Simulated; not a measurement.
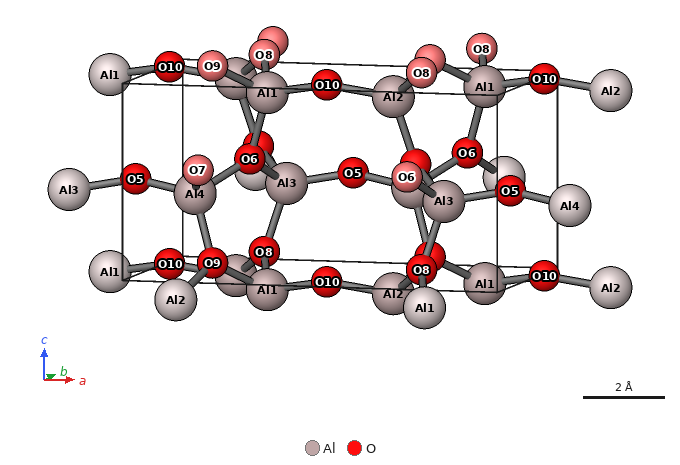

*The input geometry (ball-and-stick view of the cell 2 times as large as that of the calculation, set on its symmetry axes, seen slightly off an axis; neighbours outside the cell are drawn fainter; atoms are numbered from 1 in the order of the input).*

# Run report: Al₂O₃, single-point calculation

Al₂O₃ (Cmc2₁, 10 atoms in the cell), computed with DFT LDA, scalar-relativistic, plane waves, PAW, no spin polarisation.

The structure derives from a Materials Project entry. Figures and captions count atoms from 1; the log counts them from 0 in places.

**The program's output**
```
Engine: dft, x86_64-unknown-linux-gnu
Pseudopotentials: kind: paw
Pseudopotential: Al, paw, valence charge 3, recommended cutoff 420 eV (normal), Al.paw
Pseudopotential: O, paw, valence charge 6, recommended cutoff 420 eV (normal), O.paw
Functional definition: SPW92
  exchange = slater_x
  correlation = pw_c
Crystal: 10 atoms, lattice volume = 131.074 Å³
Basis set: ecut = 420 eV, 2557 PW (Γ)
Bands: 34, of which v1, the nominal top of the filled ones, is band 24 counted from 1 (23 counted from 0)
Symmetry: 4 space group operations
Space group: Cmc21 (ITA 36), of the structure as read, at distance tolerance 5.1e-5 Å
k-points: 21 of 64 (time reversal used)
Non-local potential: Al, projectors of the file, l = 0: 2, l = 1: 2, l = 2: 1
Non-local potential: O, projectors of the file, l = 0: 2, l = 1: 2, l = 2: 1
PAW form: soft (Blöchl's): semilocal exchange-correlation on the pseudo side does not see the compensation charge
PAW frozen core: Al, regenerated for the run's functional, and the local potential with it (the file was generated under x = pbe(κ = 0.804, μ = 0.2195149727645171), c = pbe(β = 0.06672455060314922))
PAW frozen core: O, regenerated for the run's functional, and the local potential with it (the file was generated under x = pbe(κ = 0.804, μ = 0.2195149727645171), c = pbe(β = 0.06672455060314922))
PAW one-centre angular grid: Al, 110 points (default); XC on 64 Gauss nodes
PAW one-centre angular grid: O, 110 points (default); XC on 64 Gauss nodes
Initial density: superposition of atomic densities (neutral atoms: chi_scale 0, normalization atom), corrected by the library's trained network
Initial wavefunctions: pseudopotential atomic-orbital guess
Functional: x = slater, c = lda
SCF iter   1: F=—  HF=-5398.143488 eV  |F-HF|=—  |Δ(HF+E_count)|=         —  Δρ=1.31e-2  dr2=2.18e-1  ethr=1.77e-3  ⟨swp⟩=6.7  Hψ=3687  notcnv=0  defer=8
preconditioner: auto → Resta (q_TF=auto, 2.308 Å⁻¹)  ε∞=3.2  [insulator: Δε(μ)=4.028 eV  Ē_g=15.118 eV  σ=0.100 eV  W_gap=1.00  n_scr=26 (ndim 8)  ℏωp=22.5 eV  f_vac=0.123  D(μ)=0.00/eV (n_scr^D=0)  ε∞_Penn≈3.2]
SCF iter   2: F=—  HF=-5398.080955 eV  |F-HF|=—  |Δ(HF+E_count)|=   6.25e-2  Δρ=3.88e-3  dr2=7.39e-3  ethr=4.54e-4  ⟨swp⟩=2.4  Hψ=1404  notcnv=0  defer=56
SCF iter   3: F=—  HF=-5398.079094 eV  |F-HF|=—  |Δ(HF+E_count)|=   1.86e-3  Δρ=1.65e-3  dr2=2.47e-3  ethr=1.54e-5  ⟨swp⟩=2.2  Hψ=1006  notcnv=0  defer=35
automatic band count: iteration 3 solves 33 bands in place of 34: the levels show a gap, and the empty bands left out lie too high to hold charge; the band table lists the bands solved (type scf.n_extra_bands for more)
SCF iter   4: F=—  HF=-5398.078869 eV  |F-HF|=—  |Δ(HF+E_count)|=   2.25e-4  Δρ=1.14e-3  dr2=1.38e-3  ethr=5.15e-6  ⟨swp⟩=2.3  Hψ=936  notcnv=0  defer=35
SCF iter   5: F=—  HF=-5398.078541 eV  |F-HF|=—  |Δ(HF+E_count)|=   3.28e-4  Δρ=2.32e-4  dr2=8.31e-5  ethr=2.88e-6  ⟨swp⟩=2.8  Hψ=1082  notcnv=0  defer=35
SCF iter   6: F=—  HF=-5398.078552 eV  |F-HF|=—  |Δ(HF+E_count)|=   1.12e-5  Δρ=3.59e-5  dr2=2.92e-6  ethr=1.73e-7  ⟨swp⟩=2.7  Hψ=1008  notcnv=0  defer=35
SCF iter   7: F=-5398.078553 eV  HF=-5398.078553 eV  |F-HF|=1.68e-8  |Δ(HF+E_count)|=   7.58e-7  Δρ=4.54e-6  dr2=4.89e-8  ethr=2.08e-10  ⟨swp⟩=8.9  Hψ=3639  notcnv=0
SCF 1 converged in 7 iterations: F = -5398.078553 eV  dr2 = 4.89e-8
  greatest PAW one-centre occupation: 0.856 electrons in one spin orbital (limit 2), on the O atom at site 9 (counted from 0), in its partial waves of l = 0
SCF converged after 7 iterations
Free energy (F): -5398.078553 eV
Harris-Foulkes:  -5398.078553 eV  (|F-HF|=1.68e-8)
Internal energy: -5398.078553 eV  (E = F + TS)
E sigma→0 (E₀):  -5398.078553 eV
Fermi energy:    4.434072 eV
--- Per-component energies (eV) ---
  E_band       = -190.626199
  E_kinetic    = 1162.508609
  E_local      = -2953.959243  (includes V_loc(G=0)·N_el)
  E_nonlocal   = 342.983189
  E_hartree    = 1091.358963
  E_xc         = -596.324961
  E_vxc        = -681.530493  (∫ρ·V_xc dr)
  E_paw        = -2662.154988  (= ΣΔE_a)
  E_vpaw       = -243.366217  (= ΣTr[D̂ρ^β])
  E_aug_tail   = 0.015460  (compensation charges beyond the density's cutoff)
  E_ewald      = -1783.309977
  E_core_change = 0.804395  (= ΣΔE_core)
  E_smearing   = -0.000000  (= −TS)
  E_closure    = 0.000000  (closes the sum)
  Σ components = -5398.078553   (vs F -5398.078553, Δ=0.00e0)
--- Forces (eV/Å), atoms counted from 1 ---
  atom   1  Al     0.09579316    -0.00878440     0.00682926
  atom   2  Al    -0.09579316    -0.00878440     0.00682926
  atom   3  Al     0.09579316     0.00878440     0.00682926
  atom   4  Al    -0.09579316     0.00878440     0.00682926
  atom   5  O      0.00000000    -0.10482617    -0.04333581
  atom   6  O     -0.02973026     0.02731161     0.01484185
  atom   7  O      0.02973026     0.02731161     0.01484185
  atom   8  O     -0.02973026    -0.02731161     0.01484185
  atom   9  O      0.02973026    -0.02731161     0.01484185
  atom  10  O      0.00000000     0.10482617    -0.04333581
  max |Σ_I F_I| component: 1.28e-5 eV/Å
--- Stress (GPa, compression-positive) ---
       -2.878780       0.000000       0.000000
        0.000000      -2.178517       0.000000
        0.000000       0.000000      -2.258084
  P = ⅓ Tr σ = -2.4385 GPa (-24.385 kbar)
--- Band table (eV; the first three rows and the last of 21) ---
  k-point 0: bands = ["-16.0026", "-14.8182", "-14.7907", "-14.6736", "-13.1192", "-13.0857", "-3.8237", "-3.5510", "-3.5411", "-2.2522", "-1.8909", "-1.7220", "-0.7982", "-0.7664", "-0.6022", "-0.1830", "0.6309", "0.6633", "0.8140", "0.9158", "1.4711", "1.8604", "2.3091", "2.3465", "6.5217", "10.7362", "10.9666", "11.2587", "11.3948", "11.6421", "12.1062", "12.2172", "12.4163"]
  k-point 1: bands = ["-15.8502", "-15.0002", "-14.7910", "-14.6884", "-13.1090", "-13.0828", "-3.8817", "-3.8380", "-3.3380", "-2.0313", "-1.6480", "-1.3837", "-0.9275", "-0.7933", "-0.6621", "-0.5222", "0.6602", "0.6787", "0.6837", "0.6899", "1.6837", "1.8473", "2.2707", "2.2819", "7.3212", "10.4511", "10.6990", "10.9466", "11.0271", "11.4122", "11.7227", "12.1948", "12.3285"]
  k-point 2: bands = ["-15.4526", "-15.4526", "-14.7334", "-14.7334", "-13.0900", "-13.0900", "-4.0943", "-4.0943", "-2.1535", "-2.1535", "-1.5473", "-1.5473", "-1.2083", "-1.2083", "-0.4969", "-0.4969", "0.5628", "0.5628", "0.7132", "0.7132", "1.8898", "1.8898", "2.2040", "2.2040", "8.9256", "8.9256", "10.3168", "10.3168", "11.1866", "11.1866", "11.9387", "11.9387", "13.0447"]
  k-point 20: bands = ["-15.3904", "-15.3904", "-14.7526", "-14.7526", "-13.1857", "-13.1857", "-3.7369", "-3.7369", "-2.4247", "-2.4247", "-1.2701", "-1.2701", "-0.9392", "-0.9392", "-0.6682", "-0.6682", "-0.0284", "-0.0284", "0.9932", "0.9932", "1.5997", "1.5997", "2.1092", "2.1092", "9.8749", "9.8749", "10.2365", "10.2365", "10.7066", "10.7066", "11.9864", "11.9864", "13.1955"]
```

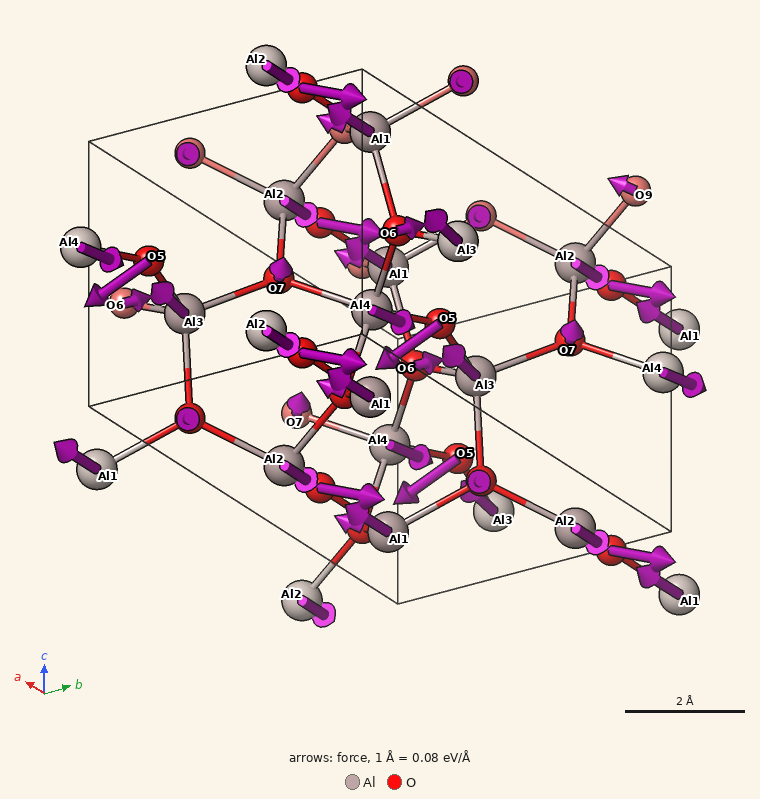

*Forces on the atoms as pink arrows (ball-and-stick view of the cell 2 times as large as that of the calculation, set on its symmetry axes, seen at an oblique angle; neighbours outside the cell are drawn fainter; atoms are numbered from 1 in the order of the input).*

The largest act on O5, O10 (0.11 eV/Å); all 4 Al atoms (0.10 eV/Å); O6, O7, O8, O9 (0.04 eV/Å). The geometry is not a stationary point of this energy.

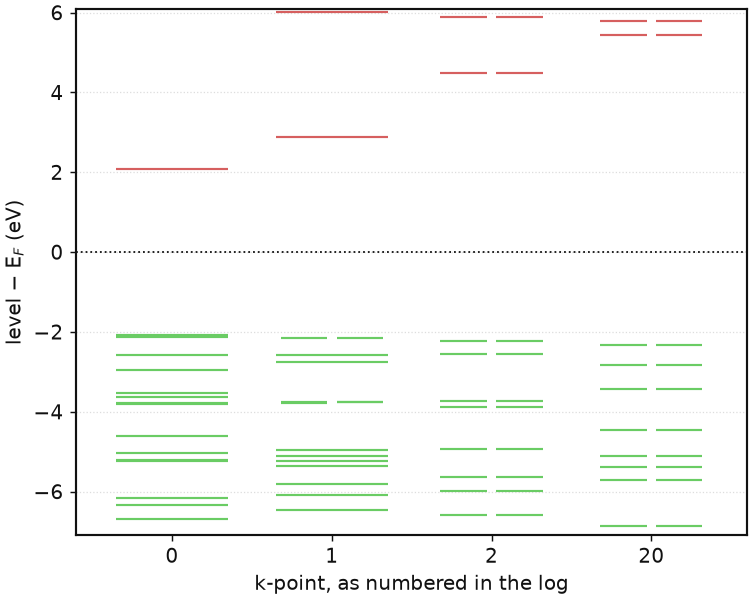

*Kohn–Sham levels near the Fermi level (dotted) at the few k-points that the log prints; levels within 0.02 eV of each other stand side by side.*

Among these points the highest filled and lowest empty levels are 4.18 eV apart, which is the gap on the mesh.

The run was set up as follows.

**Input file**
```yaml
crystal:
  lattice:
    - [4.83555843, -2.75216853, 0.0]
    - [4.83555843, 2.75216853, 0.0]
    - [0.0, 0.0, 4.92453293]
  atoms:
    - { symbol: Al, position: [0.99232898, 0.67136322, 0.93177223] }
    - { symbol: Al, position: [0.32863678, 0.00767102, 0.93177223] }
    - { symbol: Al, position: [0.67136322, 0.99232898, 0.43177223] }
    - { symbol: Al, position: [0.00767102, 0.32863678, 0.43177223] }
    - { symbol: O, position: [0.78089821, 0.21910179, 0.4891512] }
    - { symbol: O, position: [0.89893713, 0.65883601, 0.58752217] }
    - { symbol: O, position: [0.34116399, 0.10106287, 0.58752217] }
    - { symbol: O, position: [0.65883601, 0.89893713, 0.08752217] }
    - { symbol: O, position: [0.10106287, 0.34116399, 0.08752217] }
    - { symbol: O, position: [0.21910179, 0.78089821, 0.9891512] }
basis:
  ecutwfc: 420
kpoints:
  mp_grid: { grid: [4, 4, 4] }
hamiltonian:
  xc: lda
scf:
  occupations: { method: gaussian, width: 0.1 }
output:
  forces: true
  stress: true
  eigenvalues: true
```

Launch command:
```bash
dft run input.yaml --threads 2 --pin off --max-ram 5120MiB --backend cpu --events-out ev --progress --plain --runs-dir out
```

**Summary**

```json
{"quantity": "outcome", "value": "converged"}
{"quantity": "space group (tolerance 0.01 Å)", "value": "Cmc2₁ (36)"}
{"quantity": "electrons treated", "value": "48"}
{"quantity": "free energy", "value": "−5398.0786 eV"}
{"quantity": "Fermi energy", "value": "4.434 eV"}
{"quantity": "gap on the k-point mesh", "value": "4.18 eV"}
{"quantity": "pressure", "value": "−2.44 GPa"}
{"quantity": "largest force (length of the vector)", "value": "0.113 eV/Å"}
{"quantity": "hardware", "value": "2 threads of Intel Xeon @ 2.50GHz (Skylake/Cascade Lake), 189 GiB of memory available, shared host"}
{"quantity": "wall time", "value": "8.8 s (CPU time 16 s)"}
{"quantity": "peak memory", "value": "0.37 GiB"}
```
